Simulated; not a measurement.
SiO2: single-point calculation

System: SiO2 (I-42d, 6 atoms in the cell).
Method: DFT, PBE, plane waves, norm-conserving potentials, no spin polarisation.

The structure derives from a Materials Project entry. Figures and captions count atoms from 1; the log counts them from 0 in places.

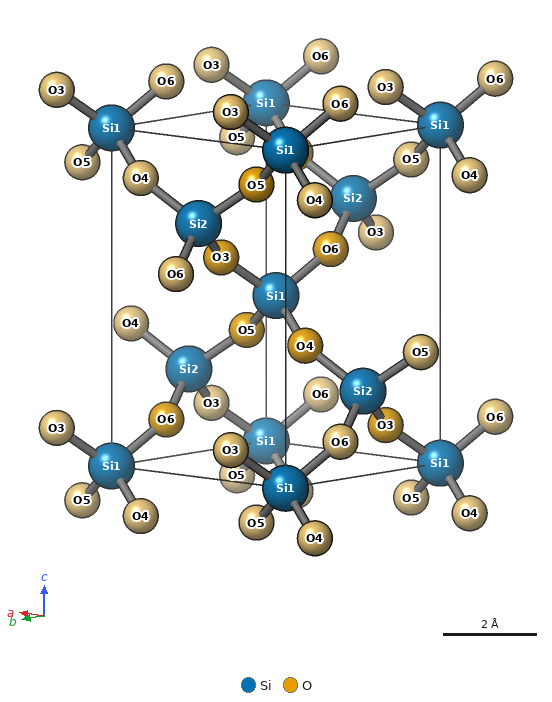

The input geometry (ball-and-stick view of the cell 2 times as large as that of the calculation, set on its symmetry axes, seen at an oblique angle; neighbours outside the cell are drawn fainter; atoms are numbered from 1 in the order of the input). Near neighbours in the crystal (not all of them lie inside the picture): Si has 4 O at 1.63 Å; O has 2 Si at 1.63 Å.

Summary:

- outcome: converged
- space group (tolerance 0.01 Å): I-42d (122)
- electrons treated: 32
- free energy: −2009.3127 eV
- Fermi energy: 3.329 eV
- gap on the k-point mesh: 5.21 eV
- pressure: 5.83 GPa
- largest force (length of the vector): 0.596 eV/Å
- hardware: 8 threads of Arm Neoverse V1, 24 GiB of memory available, shared host
- wall time: 2 s (CPU time 15 s)
- peak memory: 0.4 GiB

Notes:

Settings chosen away from the usual ones: hamiltonian.pseudopotentials set to {"kind": "nc", "accuracy": "standard"}; kpoints.mp_grid.grid set to [9, 9, 9] (from [6, 6, 6]); scf.mixing.preconditioner set to none. These settings are looser than, or depart from, a standard set-up, so the numbers are not reference values for this system. Warnings of the run: the cutoff is below the recommended one.

Input file:
```yaml
crystal:
  lattice:
    - [-2.5131482304, 2.5131482304, 3.6858647803]
    - [2.5131482304, -2.5131482304, 3.6858647803]
    - [2.5131482304, 2.5131482304, -3.6858647803]
  atoms:
    - { symbol: Si, position: [0.0, 0.0, 0.0] }
    - { symbol: Si, position: [0.75, 0.25, 0.5] }
    - { symbol: O, position: [0.375, 0.2174794929, 0.3424794929] }
    - { symbol: O, position: [0.9674794929, 0.625, 0.8424794929] }
    - { symbol: O, position: [0.7825205071, 0.125, 0.1575205071] }
    - { symbol: O, position: [0.875, 0.0325205071, 0.6575205071] }
basis:
  ecutwfc: 420
kpoints:
  mp_grid: { grid: [9, 9, 9] }
hamiltonian:
  xc: pbe
  pseudopotentials: { kind: nc, accuracy: standard }
scf:
  occupations: { method: gaussian, width: 0.02 }
  mixing: { preconditioner: none }
output:
  forces: true
  eigenvalues: true
  stress: true
```

Run as:
```bash
dft run input.yaml --threads 8 --pin off --max-ram 16384MiB --backend cpu --events-out ev --progress --plain --runs-dir out
```

The program's output:
```
Warning: basis.ecutwfc = 420 eV is below the records' recommended 1142.878222 eV, and the density's cutoff is lower with it unless basis.ecutrho_ratio is high enough to keep the records' density cutoff: compare with a run at a higher cutoff
Engine: dft, aarch64-unknown-linux-gnu
Pseudopotentials: kind: nc
Pseudopotential: Si, nc, valence charge 4, recommended cutoff 489.804952 eV (normal), Si.nc.paw (PseudoDojo's, or run here from an input of PseudoDojo's; its table is named by hamiltonian.pseudopotentials.accuracy)
Pseudopotential: O, nc, valence charge 6, recommended cutoff 1142.878222 eV (normal), O.nc.paw (PseudoDojo's, or run here from an input of PseudoDojo's; its table is named by hamiltonian.pseudopotentials.accuracy)
Functional definition: PBE
  parameter kappa = 0.804
  parameter beta = 0.06672455060314922
  exchange = pbe_x(kappa = kappa, mu = beta*pi^2/3)
  correlation = pbe_c(beta = beta)
Crystal: 6 atoms, lattice volume = 93.118 Å³
Basis set: ecut = 420 eV, 1849 PW (Γ), exchange–correlation on 72×72×72 points (8 copies of the dense FFT grid, shifted against one another)
Bands: 22, of which v1, the nominal top of the filled ones, is band 16 counted from 1 (15 counted from 0)
Symmetry: 8 space group operations
Space group: I-42d (ITA 122), of the structure as read, at distance tolerance 4.5e-5 Å
k-points: 75 of 729 (time reversal used)
Non-local potential: Si, projectors of the file, l = 0: 2, l = 1: 2, l = 2: 2
Non-local potential: O, projectors of the file, l = 0: 2, l = 1: 2, l = 2: 1
Initial density: superposition of atomic densities (chi_scale 0.1, normalization cell, long waves kept (reshape's long-wave potential 0.01 eV rms))
Initial wavefunctions: pseudopotential atomic-orbital guess
Functional: x = pbe(κ = 0.804, μ = 0.2195149727645171), c = pbe(β = 0.06672455060314922)
SCF iter   1: F=—  HF=-2010.054343 eV  |F-HF|=—  |Δ(HF+E_count)|=         —  Δρ=1.20e-1  dr2=4.13e0  ethr=3.10e-3  ⟨swp⟩=7.1  Hψ=9873  notcnv=0
SCF iter   2: F=—  HF=-2009.389384 eV  |F-HF|=—  |Δ(HF+E_count)|=   6.65e-1  Δρ=6.04e-2  dr2=7.49e-1  ethr=3.10e-3  ⟨swp⟩=2.1  Hψ=3360  notcnv=0  defer=121
SCF iter   3: F=—  HF=-2009.349000 eV  |F-HF|=—  |Δ(HF+E_count)|=   4.04e-2  Δρ=1.51e-2  dr2=1.43e-1  ethr=2.34e-3  ⟨swp⟩=2.4  Hψ=2981  notcnv=0  defer=46
automatic band count: iteration 3 solves 21 bands in place of 22: the levels show a gap, and the empty bands left out lie too high to hold charge; the band table lists the bands solved (type scf.n_extra_bands for more)
SCF iter   4: F=—  HF=-2009.313782 eV  |F-HF|=—  |Δ(HF+E_count)|=   3.52e-2  Δρ=1.09e-3  dr2=4.12e-4  ethr=4.48e-4  ⟨swp⟩=2.0  Hψ=3031  notcnv=0  defer=46
SCF iter   5: F=—  HF=-2009.314297 eV  |F-HF|=—  |Δ(HF+E_count)|=   5.16e-4  Δρ=2.07e-4  dr2=3.12e-5  ethr=1.29e-6  ⟨swp⟩=2.0  Hψ=3180  notcnv=0  defer=48
SCF iter   6: F=—  HF=-2009.312694 eV  |F-HF|=—  |Δ(HF+E_count)|=   1.60e-3  Δρ=6.42e-5  dr2=9.95e-7  ethr=9.73e-8  ⟨swp⟩=2.1  Hψ=2586  notcnv=0  defer=48
SCF iter   7: F=-2009.312695 eV  HF=-2009.312695 eV  |F-HF|=3.02e-8  |Δ(HF+E_count)|=   1.07e-6  Δρ=1.33e-5  dr2=8.20e-8  ethr=3.13e-10  ⟨swp⟩=10.5  Hψ=8798  notcnv=0
SCF 1 converged in 7 iterations: F = -2009.312695 eV  dr2 = 8.20e-8
```

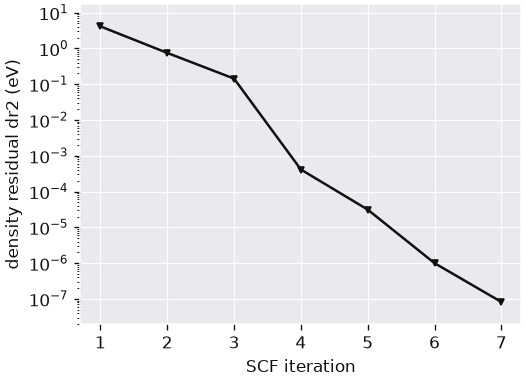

Convergence of the self-consistent field: density residual dr2 against the SCF iteration. The residual falls at every step.

```
SCF converged after 7 iterations
Free energy (F): -2009.312695 eV
Harris-Foulkes:  -2009.312695 eV  (|F-HF|=3.02e-8)
Internal energy: -2009.312695 eV  (E = F + TS)
E sigma→0 (E₀):  -2009.312695 eV
Fermi energy:    3.329217 eV
--- Per-component energies (eV) ---
  E_band       = -203.851503
  E_kinetic    = 1220.273175
  E_local      = -2318.194508  (includes V_loc(G=0)·N_el)
  E_nonlocal   = -187.333823
  E_hartree    = 840.246530
  E_xc         = -539.978476
  E_vxc        = -599.092145  (∫ρ·V_xc dr)
  E_ewald      = -1024.325592
  E_smearing   = -0.000000  (= −TS)
  E_closure    = 0.000000  (closes the sum)
  Σ components = -2009.312695   (vs F -2009.312695, Δ=0.00e0)
--- Forces (eV/Å), atoms counted from 1 ---
  atom   1  Si    -0.00000000    -0.00000000    -0.00000000
  atom   2  Si     0.00000000     0.00000000    -0.00000000
  atom   3  O      0.59580543     0.00000000    -0.00000000
  atom   4  O     -0.00000000     0.59580543    -0.00000000
  atom   5  O     -0.00000000    -0.59580543    -0.00000000
  atom   6  O     -0.59580543     0.00000000    -0.00000000
  max |Σ_I F_I| component: 3.33e-16 eV/Å
--- Stress (GPa, compression-positive) ---
        6.009293       0.000000       0.000000
       -0.000000       6.009293       0.000000
        0.000000       0.000000       5.482336
  P = ⅓ Tr σ = 5.8336 GPa (58.336 kbar)
--- Band table (eV; the first three rows and the last of 75) ---
  k-point 0: bands = ["-19.6030", "-17.8082", "-17.8082", "-17.7475", "-8.7409", "-4.9566", "-4.9566", "-4.6986", "-1.9058", "-1.4199", "-1.0363", "-1.0363", "-0.9579", "-0.0776", "0.7229", "0.7229", "5.9355", "9.2651", "10.7932", "10.7932", "10.8014"]
  k-point 1: bands = ["-19.5565", "-17.8720", "-17.8072", "-17.7505", "-8.5910", "-5.0669", "-4.8773", "-4.6183", "-1.8948", "-1.3797", "-1.1584", "-1.0161", "-0.9934", "-0.0357", "0.6816", "0.6983", "6.2224", "9.4195", "10.2537", "10.7509", "11.4161"]
  k-point 2: bands = ["-19.4247", "-18.0598", "-17.8074", "-17.7675", "-8.2456", "-5.3681", "-4.7496", "-4.4738", "-1.9766", "-1.5074", "-1.2926", "-1.1294", "-0.9725", "0.0508", "0.5266", "0.6167", "6.9934", "9.7515", "9.9390", "10.6931", "11.9365"]
  k-point 74: bands = ["-18.8037", "-18.7492", "-17.8223", "-17.8210", "-6.6405", "-6.5134", "-4.3793", "-4.3328", "-1.8899", "-1.7146", "-1.4579", "-1.1859", "-0.8115", "-0.7252", "0.3809", "0.4318", "9.3699", "9.4282", "10.6409", "10.8371", "11.8413"]
```
